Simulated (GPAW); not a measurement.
# What local fields do to NaCl

NaCl in the cubic space group Fm3̄m, with a = 5.620 Å. GPAW computed the response with PBE, in the random-phase approximation with local fields, on a mesh of 16 × 16 × 16 k-points, with Lorentzian lines of 0.20 eV full width, widened afterwards by a Gaussian of 0.29 eV to dampen the ripples of the k-mesh.

An outer field makes the electrons answer unevenly within the cell, and that unevenness acts back on them. Leaving it out gives the dashed curve.

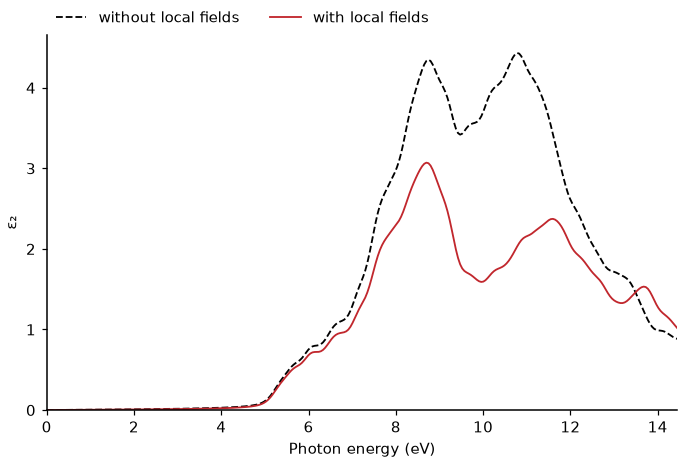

Local fields take the electrons' dielectric constant ε∞ from 2.73 to 2.32, a change of −15.1 %. Over the range shown they shrink the area under ε₂ by 32 %.

Weak waves in the curves can still stem from the k-mesh. No excitons are included, and in a crystal with so wide a gap they dominate the measured onset. PBE as a rule gives too small a gap, so direct absorption probably starts at a higher energy in the real crystal.

Wall times in the study that this comes from, which may hold more runs than are used here (GPAW, PBE, NaCl, 2 atoms, cutoff 450 eV), all on 1 thread of Intel Xeon Platinum 8259CL at 2.50GHz (Skylake/Cascade Lake), shared host:

| run | k-mesh | local-field cutoff | wall time |
| --- | --- | --- | --- |
| SCF | 7×7×7 | – | 5.3 s |
| states at fixed density | 16×16×16 | – | 70 s |
| dielectric function | 16×16×16 | 60 eV | 15 s |

Each time is that of one step. Some steps read the files of earlier runs, which need not all be listed here.
